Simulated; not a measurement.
# NaGe+ (triplet): correlated methods under varied settings at distance Ge1–Na2 = 10.946 Å

Aim: run NaGe+ (triplet) at one geometry under a spread of methods and options, and see what each costs and gives.

Method: the settings change from run to run; program: unnamed code, Gaussian basis.

53 further runs of the same task are left out: 29 for a known fault of the program, 18 that didn't finish, 6 set aside as unsound or not needed.

## (1) The system

The geometry derives from a PBE0/def2-TZVP stationary point (not a proven minimum). One bond is set to the value named and the two fragments are kept rigid. No spin-orbit coupling is included. The filled d shell of Ge may be among the frozen orbitals whatever the setting's name suggests; the logs give the count.

2 atoms, charge 1, spin multiplicity 3.

Atoms are counted from 1 here; the program's logs count them from 0.

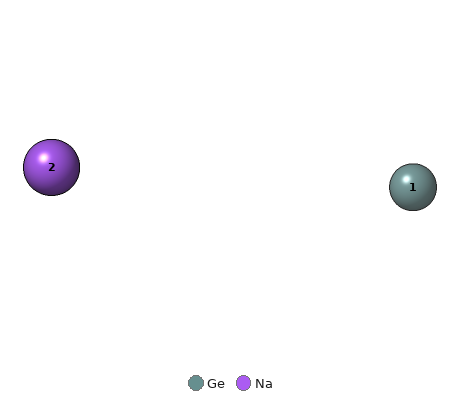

The structure; germanium teal, sodium purple; atoms are numbered from 1 in the order of the file.

As a file:

| atom | x (Å) | y (Å) | z (Å) |
| --- | --- | --- | --- |
| Ge1 | 0.00000 | 0.00000 | 0.00000 |
| Na2 | 0.00000 | 0.00000 | 10.94600 |

## (2) CCSD(T) on UHF/def2-mTZVP

in.yaml reads:

```yaml
crystal:
  periodic: [false, false, false]
  atoms:
    - {symbol: Ge, position_ang: [0.000000, 0.000000, 0.000000]}
    - {symbol: Na, position_ang: [0.000000, 0.000000, 10.946000]}
basis:
  gaussian: {orbitals: def2-mTZVP}
total_charge: 1
magnetization: {spin_polarized: true, initial_magnetization: 2}
correlation: {method: ccsd_t, electrons: outside_noble_gas, diis_vectors: 12}
```

Launch:

```
> dft run in.yaml --threads 1 --pin off --events-out ev --progress --plain --max-ram 2393MiB
```

Output:

```text
Functional definition: HF
  name "HF"
  cite "Fock, Z. Phys. 61, 126 (1930) doi:10.1007/BF01340294"
  parent pbe
  exchange = exact_x
  correlation = 0
498 factors; integrals over basis functions are off by at most 6.2e-5 eV
mean field evaluation 1: about -60871.2467 eV, gradient 8.8e0 eV
mean field evaluation 2: about -60871.2467 eV, gradient 8.8e0 eV
mean field evaluation 4: about -60871.5884 eV, gradient 7.4e-1 eV
mean field evaluation 8: about -60871.5950 eV, gradient 3.7e-4 eV
mean field evaluation 16: about -60871.5949 eV, gradient 3.4e-2 eV
mean field evaluation 32: about -60871.5776 eV, gradient 1.8e-6 eV
mean field evaluation 64: about -60871.5937 eV, gradient 6.8e-2 eV
mean field evaluation 96: about -60871.5944 eV, gradient 1.9e-1 eV
mean field evaluation 128: about -60869.0620 eV, gradient 3.6e0 eV
mean field evaluation 160: about -60868.8687 eV, gradient 5.7e0 eV
mean field evaluation 192: about -60869.1084 eV, gradient 3.2e-2 eV
mean field evaluation 224: about -60869.1076 eV, gradient 2.3e-3 eV
mean field evaluation 256: about -60869.1076 eV, gradient 1.1e-4 eV
mean field -60871.59495651 eV, -2236.9898544029 hartree, gradient 9.6e-7 eV, S^2 2.007621; 10 other end points of the search recorded, 0 dependent functions left out
determinant -60871.59495651 eV, -2236.9898544029 hartree, with singles and doubles -60873.14705574 eV, -2237.0468929976 hartree
determinant -60871.57759196 eV, -2236.9892162674 hartree, with singles and doubles -60873.13086031 eV, -2237.0462978263 hartree
determinant -60869.10835425 eV, -2236.8984734553 hartree, with no singles and doubles
determinant -60869.10758559 eV, -2236.8984452076 hartree, with no singles and doubles
determinant -60871.59495651 eV, -2236.9898544029 hartree, with singles and doubles -60873.13630242 eV, -2237.0464978204 hartree
determinant -60871.57759196 eV, -2236.9892162674 hartree, with singles and doubles -60873.11982513 eV, -2237.0458922909 hartree
determinant -60871.59495651 eV, -2236.9898544029 hartree, with singles and doubles -60873.13641846 eV, -2237.0465020846 hartree
determinant -60871.57759196 eV, -2236.9892162674 hartree, with singles and doubles -60873.11997046 eV, -2237.0458976318 hartree
19 core orbitals not correlated: weight in the atoms' cores, before any rotation towards them, 1.000 or more for the frozen orbitals, at most 0.000 for the correlated occupied ones
reference -60871.59495651 eV, -2236.9898544029 hartree; 3, 1 occupied and 28, 30 virtual orbitals, 498 factors
second order -1.13380866 eV of doubles, -0.00000000 eV of singles
cycle   1  -1.54146132 eV  change    6.3e-7 eV  update   1.6e-6
perturbative correction -0.02284095 eV, -0.0008393893 hartree
Total energy: -60873.15925878 eV, -2237.0473414508 hartree
```

It took 3.6 s on 1 thread of Arm Neoverse V1, shared host.

From the report: ⟨S²⟩ of the determinant 2.008 (pure triplet: 2.00); correlation -1.5643 eV; T1 0.008; largest double amplitude 0.10.

## (3) BCCD on UHF/def2-SVP

in.yaml reads:

```yaml
crystal:
  periodic: [false, false, false]
  atoms:
    - {symbol: Ge, position_ang: [0.000000, 0.000000, 0.000000]}
    - {symbol: Na, position_ang: [0.000000, 0.000000, 10.946000]}
basis:
  gaussian: {orbitals: def2-SVP}
total_charge: 1
magnetization: {spin_polarized: true, initial_magnetization: 2}
correlation: {method: bccd, electrons: outside_noble_gas, diis_vectors: 2}
```

Launched as before.

Output:

```text
Functional definition: HF
  name "HF"
  cite "Fock, Z. Phys. 61, 126 (1930) doi:10.1007/BF01340294"
  parent pbe
  exchange = exact_x
  correlation = 0
448 factors; integrals over basis functions are off by at most 9.2e-5 eV
mean field evaluation 1: about -60862.6013 eV, gradient 8.1e0 eV
mean field evaluation 2: about -60862.6023 eV, gradient 8.1e0 eV
mean field evaluation 4: about -60862.9327 eV, gradient 6.8e-1 eV
mean field evaluation 8: about -60862.9391 eV, gradient 3.0e-4 eV
mean field evaluation 16: about -60862.9391 eV, gradient 2.4e-2 eV
mean field evaluation 32: about -60862.9391 eV, gradient 5.1e-4 eV
mean field evaluation 64: about -60862.9309 eV, gradient 5.9e-2 eV
mean field evaluation 96: about -60862.9217 eV, gradient 1.4e-6 eV
mean field evaluation 128: about -60860.3722 eV, gradient 2.7e-2 eV
mean field evaluation 160: about -60860.3714 eV, gradient 6.6e-3 eV
mean field evaluation 192: about -60862.9217 eV, gradient 3.7e-4 eV
mean field evaluation 224: about -60860.3714 eV, gradient 1.1e-2 eV
mean field evaluation 256: about -60860.3715 eV, gradient 2.3e-3 eV
mean field -60862.93911085 eV, -2236.6717579421 hartree, gradient 1.5e-6 eV, S^2 2.009025; 11 other end points of the search recorded, 0 dependent functions left out
determinant -60862.93911085 eV, -2236.6717579421 hartree, with singles and doubles -60864.49488221 eV, -2236.7289314850 hartree
determinant -60862.92170849 eV, -2236.6711184169 hartree, with singles and doubles -60864.47845594 eV, -2236.7283278307 hartree
determinant -60860.37227386 eV, -2236.5774284223 hartree, with no singles and doubles
determinant -60860.37145075 eV, -2236.5773981738 hartree, with no singles and doubles
determinant -60862.93911085 eV, -2236.6717579421 hartree, with singles and doubles -60864.48727692 eV, -2236.7286519955 hartree
determinant -60862.92170849 eV, -2236.6711184169 hartree, with singles and doubles -60864.47082420 eV, -2236.7280473693 hartree
determinant -60862.93911085 eV, -2236.6717579421 hartree, with singles and doubles -60864.48745574 eV, -2236.7286585669 hartree
determinant -60862.92170849 eV, -2236.6711184169 hartree, with singles and doubles -60864.47102891 eV, -2236.7280548923 hartree
19 core orbitals not correlated: weight in the atoms' cores, before any rotation towards them, 1.000 or more for the frozen orbitals, at most 0.000 for the correlated occupied ones
reference -60862.93911085 eV, -2236.6717579421 hartree; 3, 1 occupied and 25, 27 virtual orbitals, 448 factors
second order -1.11509237 eV of doubles, -0.00000000 eV of singles
cycle   1  -1.54755416 eV  change    7.9e-4 eV  update   7.7e-4
cycle   2  -1.54713865 eV  change    4.2e-4 eV  update   1.8e-4
cycle   3  -1.54706216 eV  change    7.6e-5 eV  update   3.8e-5
cycle   4  -1.54706349 eV  change   -1.3e-6 eV  update   9.6e-6
cycle   5  -1.54706381 eV  change   -3.3e-7 eV  update   3.0e-6
Total energy: -60864.48617467 eV, -2236.7286114886 hartree
```

Wall time 2.9 s (1 thread of Arm Neoverse V1, shared host).

From the report: ⟨S²⟩ of the determinant 2.009 (pure triplet: 2.00); correlation -1.5471 eV; largest double amplitude 0.10.

## (4) MP2 on UHF/cc-pVDZ

in.yaml reads:

```yaml
crystal:
  periodic: [false, false, false]
  atoms:
    - {symbol: Ge, position_ang: [0.000000, 0.000000, 0.000000]}
    - {symbol: Na, position_ang: [0.000000, 0.000000, 10.946000]}
basis:
  gaussian: {orbitals: cc-pVDZ}
total_charge: 1
magnetization: {spin_polarized: true, initial_magnetization: 2}
hamiltonian: {pseudopotentials: {relativity: none}}
correlation: {method: mp2, electrons: valence}
scf: {lower_state_search: off}
```

The command is unchanged.

Output:

```text
Functional definition: HF
  name "HF"
  cite "Fock, Z. Phys. 61, 126 (1930) doi:10.1007/BF01340294"
  parent pbe
  exchange = exact_x
  correlation = 0
these checks for a lower state are left out or cut short: stability, starts, cluster_reference, orbital_swaps, neighbouring_geometries, increment
496 factors; integrals over basis functions are off by at most 8.5e-5 eV
mean field evaluation 1: about -60870.5436 eV, gradient 6.3e0 eV
mean field evaluation 2: about -60870.5461 eV, gradient 6.2e0 eV
mean field evaluation 4: about -60870.8606 eV, gradient 4.8e-1 eV
mean field evaluation 8: about -60870.8641 eV, gradient 1.4e-4 eV
mean field -60870.86413212 eV, -2236.9629971018 hartree, gradient 9.8e-7 eV, S^2 2.008882; 0 other end points of the search recorded, 0 dependent functions left out
10 core orbitals not correlated: weight in the atoms' cores, before any rotation towards them, 1.000 or more for the frozen orbitals, at most 0.000 for the correlated occupied ones
reference -60870.86413212 eV, -2236.9629971018 hartree; 12, 10 occupied and 23, 25 virtual orbitals, 496 factors
second order -1.52303907 eV of doubles, -0.00000000 eV of singles
Total energy: -60872.38717119 eV, -2237.0189677552 hartree
Checks for a lower state left out: stability, starts, cluster_reference, orbital_swaps, neighbouring_geometries, increment
```

It took 0.45 s on 1 thread of Arm Neoverse V1, shared host.

From the report: ⟨S²⟩ of the determinant 2.009 (pure triplet: 2.00).

## (5) BCCD(T) on ROHF/def2-SVPD

in.yaml reads:

```yaml
crystal:
  periodic: [false, false, false]
  atoms:
    - {symbol: Ge, position_ang: [0.000000, 0.000000, 0.000000]}
    - {symbol: Na, position_ang: [0.000000, 0.000000, 10.946000]}
basis:
  gaussian: {orbitals: def2-SVPD}
total_charge: 1
magnetization: {spin_polarized: false, initial_magnetization: 2}
correlation: {method: bccd_t, electrons: outside_noble_gas}
output: {forces: true}
```

The command is unchanged.

Output:

```text
Functional definition: HF
  name "HF"
  cite "Fock, Z. Phys. 61, 126 (1930) doi:10.1007/BF01340294"
  parent pbe
  exchange = exact_x
  correlation = 0
528 factors; integrals over basis functions are off by at most 9.2e-5 eV
mean field evaluation 1: about -60862.6795 eV, gradient 9.8e0 eV
mean field evaluation 2: about -60862.6805 eV, gradient 9.8e0 eV
mean field evaluation 4: about -60862.7905 eV, gradient 3.3e0 eV
mean field evaluation 8: about -60862.8395 eV, gradient 1.5e0 eV
mean field evaluation 16: about -60862.8531 eV, gradient 2.0e-6 eV
mean field evaluation 32: about -60862.8531 eV, gradient 1.0e-2 eV
mean field evaluation 64: about -60862.8347 eV, gradient 2.4e-6 eV
mean field evaluation 96: about -60862.8528 eV, gradient 4.3e-2 eV
mean field evaluation 128: about -60862.8528 eV, gradient 6.3e-2 eV
mean field evaluation 160: about -60860.2853 eV, gradient 4.1e-3 eV
mean field evaluation 192: about -60860.0819 eV, gradient 6.1e0 eV
mean field evaluation 224: about -60860.2784 eV, gradient 5.8e-1 eV
mean field evaluation 256: about -60860.2842 eV, gradient 2.2e-2 eV
mean field evaluation 288: about -60860.2842 eV, gradient 6.1e-4 eV
mean field -60862.85310304 eV, -2236.6685972132 hartree, gradient 1.9e-6 eV, S^2 2.000000; 11 other end points of the search recorded, 0 dependent functions left out
mean field evaluation 320: about -60862.9467 eV, gradient 6.8e-2 eV
mean field evaluation 352: about -60862.9374 eV, gradient 1.1e-1 eV
determinant -60862.85310304 eV, -2236.6685972132 hartree, with singles and doubles -60864.54996256 eV, -2236.7309556502 hartree
determinant -60862.83467697 eV, -2236.6679200677 hartree, with singles and doubles -60864.53289437 eV, -2236.7303284061 hartree
determinant -60860.28530067 eV, -2236.5742322165 hartree, with no singles and doubles
determinant -60860.28423921 eV, -2236.5741932087 hartree, with no singles and doubles
determinant -60862.85310304 eV, -2236.6685972132 hartree, with singles and doubles -60864.53749612 eV, -2236.7304975171 hartree
determinant -60862.83467697 eV, -2236.6679200677 hartree, with singles and doubles -60864.52041252 eV, -2236.7298697066 hartree
determinant -60862.85310304 eV, -2236.6685972132 hartree, with singles and doubles -60864.53771179 eV, -2236.7305054428 hartree
determinant -60862.83467697 eV, -2236.6679200677 hartree, with singles and doubles -60864.52062889 eV, -2236.7298776579 hartree
19 core orbitals not correlated: weight in the atoms' cores, before any rotation towards them, 1.000 or more for the frozen orbitals, at most 0.000 for the correlated occupied ones
reference -60862.85310304 eV, -2236.6685972132 hartree; 3, 1 occupied and 34, 36 virtual orbitals, 528 factors
second order -1.18153699 eV of doubles, -0.05633424 eV of singles
cycle   1  -1.68680537 eV  change   -2.2e-3 eV  update   1.1e-3
cycle   2  -1.68592501 eV  change    8.8e-4 eV  update   4.4e-4
cycle   3  -1.68591920 eV  change    5.8e-6 eV  update   1.0e-4
cycle   4  -1.68592804 eV  change   -8.8e-6 eV  update   2.0e-5
cycle   5  -1.68592721 eV  change    8.3e-7 eV  update   3.9e-6
cycle   6  -1.68592710 eV  change    1.1e-7 eV  update   2.3e-6
cycle   7  -1.68592721 eV  change   -1.1e-7 eV  update   6.1e-7
cycle   8  -1.68592717 eV  change    3.7e-8 eV  update   2.9e-7
cycle   9  -1.68592708 eV  change    9.0e-8 eV  update   8.0e-8
cycle  10  -1.68592709 eV  change   -1.2e-8 eV  update   3.4e-8
cycle  11  -1.68592711 eV  change   -1.7e-8 eV  update   2.6e-8
cycle  12  -1.68592711 eV  change    5.2e-9 eV  update   1.3e-8
cycle  13  -1.68592710 eV  change    1.3e-9 eV  update   1.2e-8
cycle  14  -1.68592710 eV  change    2.4e-9 eV  update   8.1e-9
perturbative correction -0.02852406 eV, -0.0010482398 hartree
the calculation of the forces begins
Total energy: -60864.56755420 eV, -2236.7316021312 hartree
Atom 0 at     0.000000     0.000000     0.000000 Å, force     0.000000    -0.000000     0.002728 eV/Å
Atom 1 at     0.000000     0.000000    10.946000 Å, force     0.000000     0.000000    -0.002728 eV/Å
Dipole moment:    -0.000000    -0.000000     8.096003 e Å
```

It took 7.5 s on 1 thread of Arm Neoverse V1, shared host.

From the report: correlation -1.7145 eV; largest double amplitude 0.10.

(Part 1 of 2 ends here.)
